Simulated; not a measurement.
# Cost against accuracy in the optics of Li2SiPbS4

Settings are changed, step by step, from a base run on Li2SiPbS4.

Method: DFT, r2SCAN, plane-wave PAW, default files, scalar-relativistic, independent-particle optical response without local fields.

## 1. Set-up

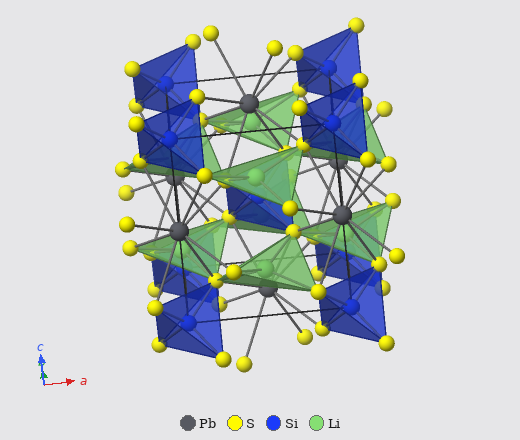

The starting structure, seen slightly off an axis (lead dark grey, sulfur yellow, silicon blue, lithium green). This picture shows the conventional cell, with its axes. Some periodic images of atoms are drawn too.

## 2. Spectrum

The spectrum is a sum over vertical transitions between filled and empty bands at the fixed density, so many empty bands are needed.

File input.yaml:

```yaml
crystal:
  lattice:
    - [-3.2309, 3.2309, 3.86665]
    - [3.2309, -3.2309, 3.86665]
    - [3.2309, 3.2309, -3.86665]
  atoms:
    - { symbol: Pb, position: [0.5, 0.5, 0.0] }
    - { symbol: S, position: [0.03401, 0.65219, 0.0] }
    - { symbol: S, position: [0.96599, 0.96599, 0.61818] }
    - { symbol: S, position: [0.65219, 0.03401, 0.0] }
    - { symbol: S, position: [0.34781, 0.34781, 0.38182] }
    - { symbol: Si, position: [0.0, 0.0, 0.0] }
    - { symbol: Li, position: [0.25, 0.75, 0.5] }
    - { symbol: Li, position: [0.75, 0.25, 0.5] }
kpoints:
  mp_grid: { grid: [5, 5, 5] }
scf:
  occupations: { method: fixed }
hamiltonian:
  xc: r2scan
  pseudopotentials: { kind: paw }
output:
  optics:
    e_range: [0, 14]
    de: 0.05
    sigma: 0.1
    nscf_kmesh: { grid: [6, 6, 6] }
    bands: { spectra_wanted_up_to: 14 }
```

Started as:

```console
dft run input.yaml --threads 4 --pin off --max-ram 8192MiB --backend cpu --events-out ev --progress --plain --runs-dir out
```

Numbers of over 12 decimals in the logs are rounded to 6 here.

The log of the run:

```text
[...]
Crystal: 8 atoms, lattice volume = 161.451 Å³
Basis set: ecut = 500 eV, 4083 PW (Γ), exchange–correlation on 180×180×180 points (64 copies of the dense FFT grid, shifted against one another)
Bands: 32, of which v1, the nominal top of the filled ones, is band 24 counted from 1 (23 counted from 0)
[...]
Space group: I-42m (ITA 121), of the structure as read, at distance tolerance 5.4e-5 Å
k-points: 18 of 125 (time reversal used)
[...]
preconditioner: auto → Resta (q_TF=auto, 2.229 Å⁻¹)  ε∞=3.2  [insulator: Δε(μ)=2.814 eV  Ē_g=12.979 eV  n_scr=26 (ndim 8)  ℏωp=19.4 eV  f_vac=0.005  ε∞_Penn≈3.2]
[...]
SCF 1 converged in 9 iterations: F = -16602.194172 eV  dr2 = 5.94e-12
[...]
SCF converged after 9 iterations
Free energy (F): -16602.194172 eV
[...]
Fermi energy:    4.809001 eV
[...]
(head of the table of spectra)
# eps_inf(xx yy zz) = 6.686565 6.686565 6.770452
# eps_inf_bands = all
# eps_inf_summed_bands(xx yy zz) = 6.633352 6.633352 6.716039
# eps_inf_completed(xx yy zz) = 6.686565 6.686565 6.770452
# k_sum = mesh_cells
# eps2_relative_error = 0.0006
# eps_inf_relative_error = 0.0038
# f_sum_n_eff(xx yy zz) = 35.864565 35.864565 35.669780 of n_electrons = 48.000000
# f_sum_n_eff_momentum_only(xx yy zz) = 36.344543 36.344543 36.226729
# n_bands = 71
# n_bands_set_by = photon_energy
# valid_up_to_ev = 21.059250
# evaluated_top_ev = 68.650000
# all_electron_strengths = true
# band_completion = completed
# lanczos_steps = 8
# wanted_up_to_ev = 14.000000
# change_inside_cells = 0.0001 (estimated)
```

Wall time 1.7 min (4 threads of Intel Xeon at 2.70GHz, shared host); peak memory 2 GiB; 6.1 min of CPU time.

This step gave:

```
electronic dielectric constant ε∞, mean over x, y and z (by symmetry where fewer were run)                                                          : 6.715
absorption onset, first axis (α over 10⁴ cm⁻¹, or the direct gap if that lies higher)                                                               : 2.821 eV
main peak of Im epsilon, first axis                                                                                                                 : 3.810 eV
photocurrent from vertical transitions in a film 500 nm thick on a perfect mirror (two passes), AM1.5G, no front reflection, all carriers collected : 2.950 mA/cm²
least direct gap on the mesh                                                                                                                        : 2.821 eV
bands summed                                                                                                                                        : 71
spectra valid up to                                                                                                                                 : 21.06 eV
program's estimate of the k-sum error in Im epsilon                                                                                                 : 0.06 %
electrons in the f-sum                                                                                                                              : 35.86
```

The Im ε has structure finer than the step of the table below, so its rows give means over 0.5 eV, whole bins alone (the curve runs from 0 to 14 eV). Peaks (eV: height): E ∥ x or y 3.80: 9.85, 4.55: 8.45, 7.25: 7.95; E ∥ z 3.95: 10.7, 7.45: 7.93.

Im ε against photon energy; means over each step:

```
photon energy (eV)  E ∥ x or y   E ∥ z
               2.0           0       0
               2.5       0.135  0.0429
               3.0        3.85    3.18
               3.5        7.38    6.25
               4.0        8.09    9.52
               4.5        7.58    8.57
               5.0        5.92    6.41
               5.5        5.59    6.33
               6.0        4.98    7.32
               6.5        5.95    7.01
               7.0        7.31    6.98
               7.5        7.43    7.39
               8.0        6.68    5.28
               8.5        4.78    5.07
               9.0        4.34    4.76
               9.5        4.44    3.60
              10.0        4.37    2.87
              10.5        3.66    3.24
              11.0        2.95    2.16
              11.5        2.33    1.57
              12.0        1.88    1.44
              12.5        1.54    1.28
              13.0        1.12    1.29
              13.5        1.00    1.15
```

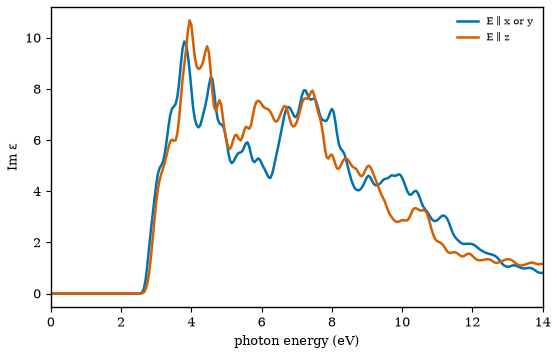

Im ε against photon energy.

## 3. Scissors of 0.4 eV

A scissors shift moves all empty bands up rigidly, as a cheap stand-in for the quasiparticle correction.

Changes to input.yaml since step 2:

```diff
@@ -26,2 +26,3 @@
     sigma: 0.1
+    scissors: 0.4
     nscf_kmesh: { grid: [6, 6, 6] }
```

The log of the run:

```text
[...]
Crystal: 8 atoms, lattice volume = 161.451 Å³
Basis set: ecut = 500 eV, 4083 PW (Γ), exchange–correlation on 180×180×180 points (64 copies of the dense FFT grid, shifted against one another)
Bands: 32, of which v1, the nominal top of the filled ones, is band 24 counted from 1 (23 counted from 0)
[...]
k-points: 18 of 125 (time reversal used)
[...]
SCF 1 converged in 9 iterations: F = -16602.194172 eV  dr2 = 5.94e-12
[...]
SCF converged after 9 iterations
Free energy (F): -16602.194172 eV
[...]
Fermi energy:    4.809001 eV
[...]
(head of the table of spectra)
# eps_inf(xx yy zz) = 6.292250 6.292250 6.371842
# eps_inf_bands = all
# eps_inf_summed_bands(xx yy zz) = 6.239413 6.239413 6.317823
# eps_inf_completed(xx yy zz) = 6.292250 6.292250 6.371842
# k_sum = mesh_cells
# eps2_relative_error = 0.0006
# eps_inf_relative_error = 0.0039
# f_sum_n_eff(xx yy zz) = 35.864565 35.864565 35.669780 of n_electrons = 48.000000
# f_sum_n_eff_momentum_only(xx yy zz) = 36.344543 36.344543 36.226729
# n_bands = 71
# n_bands_set_by = photon_energy
# valid_up_to_ev = 21.459250
# evaluated_top_ev = 69.050000
# all_electron_strengths = true
# band_completion = completed
# lanczos_steps = 7
# wanted_up_to_ev = 14.000000
# change_inside_cells = 0.0001 (estimated)
```

Wall time 89 s (4 threads); peak memory 2 GiB.

Numbers from this step:

```
electronic dielectric constant ε∞, mean over x, y and z (by symmetry where fewer were run)                                                          : 6.319
absorption onset, first axis (α over 10⁴ cm⁻¹, or the direct gap if that lies higher)                                                               : 3.221 eV
main peak of Im epsilon, first axis                                                                                                                 : 4.210 eV
photocurrent from vertical transitions in a film 500 nm thick on a perfect mirror (two passes), AM1.5G, no front reflection, all carriers collected : 1.009 mA/cm²
least direct gap on the mesh                                                                                                                        : 3.221 eV
spectra valid up to                                                                                                                                 : 21.46 eV
```

The Im ε, E ∥ x or y has structure finer than the step of the table below, so its rows give means over 0.5 eV, whole bins alone (the curve runs from 0 to 14 eV). Peaks (eV: height): base run 3.80: 9.85, 4.55: 8.45, 7.25: 7.95; scissors of 0.4 eV 4.20: 9.85, 4.95: 8.45, 7.65: 7.95.

The runs together, line E ∥ x or y. Im ε, E ∥ x or y against photon energy; means over each step:

```
photon energy (eV)  base run  scissors of 0.4 eV
               2.0         0                   0
               2.5     0.135                   0
               3.0      3.85               0.500
               3.5      7.38                4.69
               4.0      8.09                8.13
               4.5      7.58                7.50
               5.0      5.92                7.55
               5.5      5.59                5.67
               6.0      4.98                5.54
               6.5      5.95                4.89
               7.0      7.31                6.46
               7.5      7.43                7.42
               8.0      6.68                7.22
               8.5      4.78                6.44
               9.0      4.34                4.48
               9.5      4.44                4.37
              10.0      4.37                4.51
              10.5      3.66                4.23
              11.0      2.95                3.47
              11.5      2.33                2.92
              12.0      1.88                2.15
              12.5      1.54                1.82
              13.0      1.12                1.46
              13.5      1.00                1.08
```

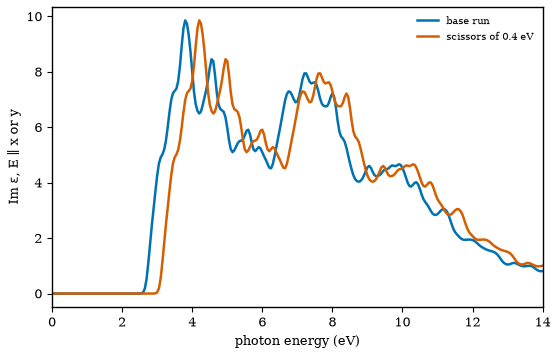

Im ε, E ∥ x or y, plotted against photon energy.

ε∞ goes from 6.71 to 6.32, the least direct gap goes from 2.82 to 3.22 eV, the onset goes from 2.82 to 3.22 eV and the main peak goes from 3.81 to 4.21 eV, at about the same cost.

## 4. Scissors of 0.8 eV

The gap is opened by hand; the transitions move up and the static response falls.

Changes to input.yaml since step 3:

```diff
@@ -26,3 +26,3 @@
     sigma: 0.1
-    scissors: 0.4
+    scissors: 0.8
     nscf_kmesh: { grid: [6, 6, 6] }
```

The log of the run:

```text
[...]
Crystal: 8 atoms, lattice volume = 161.451 Å³
Basis set: ecut = 500 eV, 4083 PW (Γ), exchange–correlation on 180×180×180 points (64 copies of the dense FFT grid, shifted against one another)
Bands: 32, of which v1, the nominal top of the filled ones, is band 24 counted from 1 (23 counted from 0)
[...]
k-points: 18 of 125 (time reversal used)
[...]
SCF 1 converged in 9 iterations: F = -16602.194172 eV  dr2 = 5.94e-12
[...]
SCF converged after 9 iterations
Free energy (F): -16602.194172 eV
[...]
Fermi energy:    4.809001 eV
[...]
(head of the table of spectra)
# eps_inf(xx yy zz) = 5.955629 5.955629 6.030699
# eps_inf_bands = all
# eps_inf_summed_bands(xx yy zz) = 5.903237 5.903237 5.977140
# eps_inf_completed(xx yy zz) = 5.955629 5.955629 6.030699
# k_sum = mesh_cells
# eps2_relative_error = 0.0006
# eps_inf_relative_error = 0.0039
# f_sum_n_eff(xx yy zz) = 35.864565 35.864565 35.669780 of n_electrons = 48.000000
# f_sum_n_eff_momentum_only(xx yy zz) = 36.344543 36.344543 36.226729
# n_bands = 71
# n_bands_set_by = photon_energy
# valid_up_to_ev = 21.859250
# evaluated_top_ev = 69.450000
# all_electron_strengths = true
# band_completion = completed
# lanczos_steps = 7
# wanted_up_to_ev = 14.000000
# change_inside_cells = 0.0001 (estimated)
```

The job ended after 97 s (4 threads; peak memory 1.9 GiB; 5.9 min of CPU time).

Read-outs, printed or worked out from the files:

| Item | Value |
| --- | --- |
| electronic dielectric constant ε∞, mean over x, y and z (by symmetry where fewer were run) | 5.981 |
| absorption onset, first axis (α over 10⁴ cm⁻¹, or the direct gap if that lies higher) | 3.621 eV |
| main peak of Im epsilon, first axis | 4.610 eV |
| photocurrent from vertical transitions in a film 500 nm thick on a perfect mirror (two passes), AM1.5G, no front reflection, all carriers collected | 0.2715 mA/cm² |
| least direct gap on the mesh | 3.621 eV |
| spectra valid up to | 21.86 eV |

The Im ε, E ∥ x or y has structure finer than the step of the table below, so its rows give means over 1 eV, whole bins alone (the curve runs from 0 to 14 eV). Peaks (eV: height): base run 3.8: 9.85, 4.5: 8.45, 7.2: 7.95; scissors of 0.8 eV 4.6: 9.85, 5.3: 8.45, 8.1: 7.95.

The runs together, line E ∥ x or y. Table of Im ε, E ∥ x or y by photon energy; means over each step:

```
photon energy (eV)  base run  scissors of 0.8 eV
                 2    2.0e-5                   0
                 3      3.65              0.0256
                 4      7.89                5.19
                 5      6.31                7.94
                 6      5.20                5.84
                 7      7.26                5.37
                 8      6.46                7.39
                 9      4.31                5.87
                10      4.31                4.36
                11      2.97                4.09
                12      1.85                2.70
                13      1.18                1.74
```

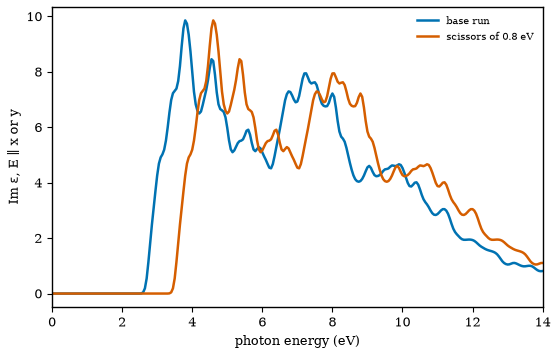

Im ε, E ∥ x or y against photon energy.

ε∞ goes from 6.71 to 5.98, the least direct gap goes from 2.82 to 3.62 eV, the onset goes from 2.82 to 3.62 eV and the main peak goes from 3.81 to 4.61 eV, at about the same cost.

## 5. Scissors of 1.2 eV

Changes to input.yaml since step 4:

```diff
@@ -26,3 +26,3 @@
     sigma: 0.1
-    scissors: 0.8
+    scissors: 1.2
     nscf_kmesh: { grid: [6, 6, 6] }
```

The log of the run:

```text
[...]
Crystal: 8 atoms, lattice volume = 161.451 Å³
Basis set: ecut = 500 eV, 4083 PW (Γ), exchange–correlation on 180×180×180 points (64 copies of the dense FFT grid, shifted against one another)
Bands: 32, of which v1, the nominal top of the filled ones, is band 24 counted from 1 (23 counted from 0)
[...]
k-points: 18 of 125 (time reversal used)
[...]
SCF 1 converged in 9 iterations: F = -16602.194172 eV  dr2 = 5.94e-12
[...]
SCF converged after 9 iterations
Free energy (F): -16602.194172 eV
[...]
Fermi energy:    4.809001 eV
[...]
(head of the table of spectra)
# eps_inf(xx yy zz) = 5.664006 5.664006 5.734698
# eps_inf_bands = all
# eps_inf_summed_bands(xx yy zz) = 5.604522 5.604522 5.674205
# eps_inf_completed(xx yy zz) = 5.664006 5.664006 5.734698
# k_sum = mesh_cells
# eps2_relative_error = 0.0006
# eps_inf_relative_error = 0.0039
# f_sum_n_eff(xx yy zz) = 34.823630 34.823630 34.672691 of n_electrons = 48.000000
# f_sum_n_eff_momentum_only(xx yy zz) = 35.674551 35.674551 35.566370
# n_bands = 66
# n_bands_set_by = photon_energy
# valid_up_to_ev = 20.742548
# evaluated_top_ev = 68.250000
# all_electron_strengths = true
# band_completion = completed
# lanczos_steps = 8
# wanted_up_to_ev = 14.000000
# change_inside_cells = 0.0001 (estimated)
```

Wall time 89 s (4 threads); peak memory 2 GiB.

Numbers from this step:

```
electronic dielectric constant ε∞, mean over x, y and z (by symmetry where fewer were run) : 5.688
absorption onset, first axis (α over 10⁴ cm⁻¹, or the direct gap if that lies higher)      : 4.021 eV
main peak of Im epsilon, first axis                                                        : 5.010 eV
least direct gap on the mesh                                                               : 4.021 eV
bands summed                                                                               : 66
spectra valid up to                                                                        : 20.74 eV
electrons in the f-sum                                                                     : 34.82
```

The Im ε, E ∥ x or y has structure finer than the step of the table below, so its rows give means over 0.5 eV, whole bins alone (the curve runs from 0 to 14 eV). Peaks (eV: height): base run 3.80: 9.85, 4.55: 8.45, 7.25: 7.95; scissors of 1.2 eV 5.00: 9.85, 5.75: 8.45, 8.45: 7.95.

The runs together, line E ∥ x or y. Table of Im ε, E ∥ x or y by photon energy; means over each step:

```
photon energy (eV)  base run  scissors of 1.2 eV
               2.0         0                   0
               2.5     0.135                   0
               3.0      3.85                   0
               3.5      7.38              4.2e-4
               4.0      8.09                1.96
               4.5      7.58                6.07
               5.0      5.92                8.74
               5.5      5.59                7.14
               6.0      4.98                6.95
               6.5      5.95                5.42
               7.0      7.31                5.37
               7.5      7.43                5.06
               8.0      6.68                7.01
               8.5      4.78                7.66
               9.0      4.34                7.00
               9.5      4.44                5.62
              10.0      4.37                4.24
              10.5      3.66                4.37
              11.0      2.95                4.58
              11.5      2.33                3.95
              12.0      1.88                3.07
              12.5      1.54                2.73
              13.0      1.12                1.97
              13.5      1.00                1.67
```

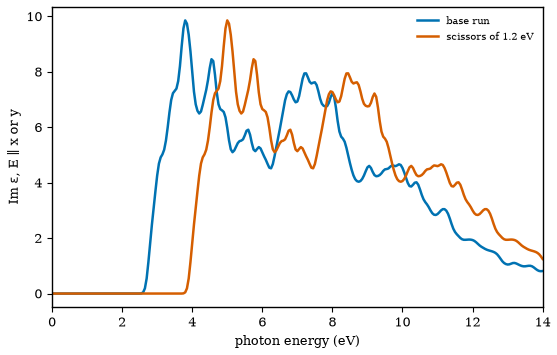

Im ε, E ∥ x or y, plotted against photon energy.

ε∞ goes from 6.71 to 5.69, the least direct gap goes from 2.82 to 4.02 eV, the onset goes from 2.82 to 4.02 eV and the main peak goes from 3.81 to 5.01 eV, at about the same cost.

(Part 1 of 2 ends here.)

[Logs are printed without paths, hosts, clocks, repeated set-up lines and the standing remarks that a program may print on its own settings, such as how far it seeks lower states.]

[Hosts, paths, dates, database ids (printed as entryN), source tags and the programs' standing remarks are cut or masked in the printed files.]
